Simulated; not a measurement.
# Fe4N (Pm-3m): from the cell to its phonons, part 3 of 3

Task: relax Fe4N (Pm-3m), then find its harmonic phonons.

DFT PBEsol, scalar-relativistic, plane waves, PAW; PAW set soft_1.

So far, magnetization (μB): step 2 (a magnetic order at the starting cell, 5 atoms) 7.00; step 8 (relaxation) 7.69; step 9 (tight relaxation) 7.79. The relaxed cell has a = 3.691 Å (conventional setting).

### 10. Linear response at the zone centre

The zone centre is the only wavevector solved here; it holds the modes that light can see, as far as symmetry allows. No field response is asked, since the mesh shows no gap.

The input, input.yaml:

```yaml
crystal:
  lattice:
    - [3.6907903408, 0.0, 0.0]
    - [0.0, 3.6907903408, 0.0]
    - [0.0, 0.0, 3.6907903408]
  atoms:
    - { symbol: Fe, position: [0.0, 0.5, 0.5], spin: 1.66 }
    - { symbol: Fe, position: [0.5, 0.5, 0.0], spin: 1.66 }
    - { symbol: Fe, position: [0.5, 0.0, 0.5], spin: 1.66 }
    - { symbol: Fe, position: [0.0, 0.0, 0.0], spin: 3.27 }
    - { symbol: "N", position: [0.5, 0.5, 0.5] }
kpoints:
  mp_grid: { grid: [12, 12, 12] }
hamiltonian:
  xc: pbesol
  pseudopotentials: { kind: paw, paw: { folder: soft_1 }, xc_functional: pbe }
scf:
  occupations: { method: gaussian, width: 0.15 }
output:
  eigenvalues: true
  populations: true
magnetization:
  spin_polarized: true
phonons:
  method: dfpt
```

Command:

```sh
> dft run input.yaml --threads 4 --pin off --max-ram 10240MiB --backend cpu --events-out ev --progress --plain --runs-dir out
```

Numbers of over 12 decimals in the logs are rounded to 6 here.

The program printed:

```text
zone centre: on kpoints.mp_grid the ground state, and the responses unless they are solved on pairs of k-points, stand on 343 of the mesh's 1728 k-points, reduced under 8 symmetry operations, with k and −k counted as one. Each operation leaves every solved displacement unchanged or reverses it
[...]
Crystal: 5 atoms, lattice volume = 50.276 Å³
Basis set: ecut = 420 eV, 1021 PW (Γ), exchange–correlation on 50×50×50 points (8 copies of the dense FFT grid, shifted against one another)
Bands: 47, of which v1, the nominal top of the filled ones, is band 35 counted from 1 (34 counted from 0)
Symmetry: 48 space group operations
[...]
k-points: 84 of 1728
[...]
Starting moments: Σ|m| = 8.25 μB on 4 of 5 sites
[...]
SCF 1 converged in 14 iterations: F = -18174.407777 eV  dr2 = 1.18e-8
[...]
a single point of the input's cell can leave the moments in the input for a lower state (scf.lower_state_search): this run first made a single point of its cell. This run's own SCFs start from the density of the state that the single point found, with the moments in the input. The single point stayed on the moments in the input.
k-points: 343 of 1728 (irreducible under 8 space group operations)
[...]
Stability of the state it starts from, as read at its close in the collinear treatment: not read negative (Ritz values of 1 − χ₀K, real part plus size of imaginary part, from 0.46 to 1.2, by its mixing steps under the symmetry group of the SCF that read it); its run was given moments
[...]
SCF iter  12: F=-18174.407777 eV  HF=-18174.407777 eV  |F-HF|=3.64e-12  |Δ(HF+E_count)|=  3.64e-12  Δρ=3.84e-8 (↑7.12e-9 ↓3.84e-8)  dr2=1.14e-12  dr2_m=1.52e-13  M=7.786 μB ∫|m|=8.092 μB  ethr=1.00e-12  ⟨swp⟩=3.4  Hψ=113026  notcnv=0
SCF 2 converged in 12 iterations: F = -18174.407777 eV  dr2 = 1.14e-12
DFPT response loops at Γ: preconditioner auto → Kerker (q_TF=auto, 2.876 Å⁻¹) (partly filled bands, converged f_vac=0.000); β = 1.00, the filter's whole step (`scf.mixing.beta` (0.30) is not read by the response loops under this deck's `scf.mixing.preconditioner`; to damp them name `kerker` or `kerker_dos`, under which they read `scf.mixing.beta`, and type it under 1.00, their step now; both keys bind the ground state too); Broyden in place of MSR1
SCF converged after 12 iterations
Magnetization: 7.7860 μB (38.3930 up, 30.6070 down)
Absolute magnetization: 8.0925 μB (∫|ρ↑−ρ↓|, with the PAW one-centre terms)
[...]
Per-site moments (μB) at R_I (Å): [(1.507065, 0.76122550779), (1.507065, 0.76122550779), (1.507065, 0.76122550779), (2.969600, 1.076535), (-0.00760627, 0.76122550779)]
Free energy (F): -18174.407777 eV
[...]
Internal energy: -18174.338042 eV  (E = F + TS)
E sigma→0 (E₀):  -18174.372910 eV
Entropy (-TS):   -0.069735 eV (-13.947 meV/atom)
Fermi energy:    18.389817 eV
[...]
--- Band table (eV; the first three rows and the last of 686) ---
  k-point 0 ↑: bands = [... 31 lower, 17.4626, 17.4626, 18.0311, 18.0311, 18.0311, 18.0860, 18.0860, 18.0860, ... 8 higher]
  k-point 1 ↑: bands = [... 31 lower, 17.4458, 17.4706, 17.9992, 17.9992, 18.0311, 18.0311, 18.0312, 18.0822, ... 8 higher]
  k-point 2 ↑: bands = [... 31 lower, 17.3971, 17.4562, 17.7730, 17.7730, 17.9842, 18.0314, 18.0318, 18.0318, ... 8 higher]
  k-point 342 ↓: bands = [... 31 lower, 18.0358, 19.7113, 19.7113, 19.7113, 19.8589, 19.8589, 19.8589, 20.2781, ... 8 higher]
--- Phonons (Γ-DFPT): 4 representative perturbations + reference, on 343 of 1728 k-points (Σ response iterations 12) ---
  k mesh reduced under 8 symmetry operations, with k and −k counted as one. Each operation leaves every solved displacement unchanged or reverses it
  ASR residual: 3.349e-5 → 0.000e0 eV/Å²; symmetrization residual: 2.095e-6 eV/Å²
  ASR residual per site (eV/Å²): 8.28e-6 8.28e-6 8.28e-6 3.35e-5 2.70e-5
  Γ frequencies (cm⁻¹): 0.00 0.00 0.00 144.88 144.88 144.88 189.70 189.70 189.70 229.43 229.43 229.43 598.82 598.82 598.82
  non-analytic LO–TO correction: not included (Born effective charges unavailable; polar crystals: no LO–TO splitting at Γ)
--- Löwdin populations: 5 sites ---
  site symbol       q [e]    m [muB]
     0     Fe     15.6283     1.6476
     1     Fe     15.6283     1.6476
     2     Fe     15.6283     1.6476
     3     Fe     15.5962     3.0268
     4      N      5.6952    -0.0093
  spilling = 0.011939 (of n_electrons = 69.000000)
```

Wall time 3.5 min (4 threads of Arm Neoverse V2, shared host); peak memory 4 GiB.

This step gave:

| Quantity | Value |
| --- | --- |
| sum-rule residual before enforcement | 3.35e-5 eV/Å² |
| point group | m-3m |
| highest optical mode at the zone centre (no LO-TO term) | 598.8 cm⁻¹ |
| lowest optical zone-centre mode | 144.9 cm⁻¹ |

Patterns of degenerate modes are one choice out of their space. The modes at Γ (shares of kinetic energy by element, %):

```
mode  frequency (cm⁻¹)  symmetry  Fe %  N %
   1               0.0  acoustic    94    6
   2               0.0  acoustic    94    6
   3               0.0  acoustic    94    6
   4             144.9       T2u   100    0
   5             144.9       T2u   100    0
   6             144.9       T2u   100    0
   7             189.7       T1u    99    1
   8             189.7       T1u    99    1
   9             189.7       T1u    99    1
  10             229.4       T1u    79   21
  11             229.4       T1u    79   21
  12             229.4       T1u    79   21
  13             598.8       T1u    28   72
  14             598.8       T1u    28   72
  15             598.8       T1u    28   72
```

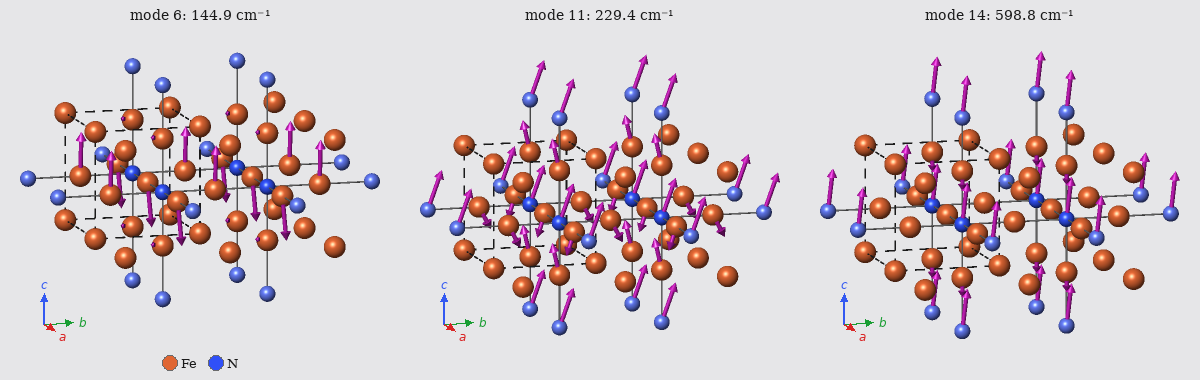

Displacement patterns of modes 6, 11 and 14 at Γ; arrows are exaggerated. 2×2×1 cells are drawn. Some periodic images of atoms are drawn too.

Before it was imposed, the acoustic sum rule was missed by 3.3e-5 eV/Å². Small misses are needed for a sound result but don't prove that mesh and cutoff are converged. The lowest optical mode is real, 145 cm⁻¹.

### 11. Another isotope, element Fe, natural mass 55.845 amu

An isotope changes the mass and not the force constants, so no new electronic calculation is needed; the shifts show which modes move this element.

The same force constants with the mass of Fe changed from 55.845 to 53.940 u (phonopy, no LO-TO term). Both lists are sorted by frequency; levels can cross, so a row need not hold one and the same mode. Modes under 3 cm⁻¹ are left out. Isotope shifts, by row:

```
    q  rank  natural mass (cm⁻¹)  changed mass (cm⁻¹)
0 0 0     4                144.9                147.4
0 0 0     5                144.9                147.4
0 0 0     6                144.9                147.4
0 0 0     7                189.7                  193
0 0 0     8                189.7                  193
0 0 0     9                189.7                  193
0 0 0    10                229.4                232.6
0 0 0    11                229.4                232.6
0 0 0    12                229.4                232.6
0 0 0    13                598.8                601.8
0 0 0    14                598.8                601.8
0 0 0    15                598.8                601.8
```

A mode of this element alone would shift by +1.75 %. The highest zone-centre frequency without the field goes from 598.8 to 601.8 cm⁻¹ (+0.5 %). The product of the frequency ratios over all optical modes at Γ is 1.173; the product rule, (m/m′)^(3k/2) (M′/M)^(3/2) with k = 4 such atoms and M the mass of the cell, gives 1.173.

### 12. Isotope substitution, element N, natural mass 14.007 amu

The same for N, from 14.01 to 15.00 u.

A mode of this element alone would shift by -3.37 %. The highest zone-centre frequency without the field goes from 598.8 to 584.4 cm⁻¹ (-2.4 %). The product of the frequency ratios over all optical modes at Γ is 0.908; the product rule, (m/m′)^(3k/2) (M′/M)^(3/2) with k = 1 such atoms and M the mass of the cell, gives 0.908.

### 13. Summary of results

```json
{
  "space group after relaxation (within 0.01 Å)": "Pm-3m",
  "volume per atom": "10.1 Å³",
  "electronic character": "no gap on this mesh",
  "highest optical mode at the zone centre (no LO-TO term)": "599 cm⁻¹",
  "lowest optical zone-centre mode": "145 cm⁻¹",
  "imaginary modes at Γ (the only wavevector solved)": "none",
  "net magnetic moment of the cell as run": "7.79 μB"
}
```

In words: The structure is stable against zone-centre distortions, since no mode there is imaginary; other wavevectors were not solved, so zone-boundary instabilities are untested. The optical modes at Γ span 145 to 599 cm⁻¹. No dispersion was computed. The highest mode in this list at Γ, 598.8 cm⁻¹, is mostly motion of N (72 % of the kinetic energy). The magnetic state is the one that the run reached from its starting moments; a lower one was not ruled out. With no gap, or one that is small against the smearing, the frequencies hang on the k mesh and the smearing, most of all near Kohn anomalies. The PAW files were made for PBE and serve the other functionals too. These are harmonic frequencies at zero temperature: anharmonic shifts, linewidths and thermal expansion are left out.

[Logs are printed without paths, hosts, clocks, repeated set-up lines and the standing remarks that a program may print on its own settings, such as how far it seeks lower states.]

[Hosts, paths, dates, database ids (printed as entryN), source tags and the programs' standing remarks are cut or masked in the printed files.]
